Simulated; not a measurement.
# Energy along a hop: V_O in TiO₂

An O vacancy in TiO₂ (I4₁/amd), in a supercell of 72 atoms with charge +2. A path for an O atom between two relaxed sites was found by the nudged elastic band method with three images, the highest of which climbs to the saddle (PBEsol). Points are images; the line only guides the eye.

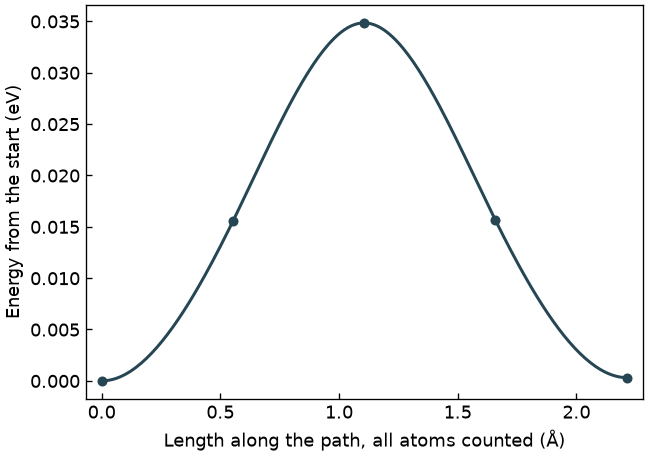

The barrier is 0.03 eV, the same both ways to within 0.01 eV. At the highest image the moving O atom is 1.79 Å from its nearest neighbour, a Ti atom, against 1.86 Å at the start. With an assumed attempt frequency of 10¹³ per second, that means about 4.5 × 10¹² hops per second at 500 K. Charged cells stand in a uniform background.

Unless a measurement is named, the values are calculated.

Cost of the run (nudged elastic band, PBEsol, Ti24O47, 71 atoms, charge +2, k-mesh 1×1×1, cutoff 420 eV): 9.6 s of wall time on 1 × NVIDIA GB200 (shared by up to 2 runs) with 32 threads of Arm Neoverse V2, shared host.
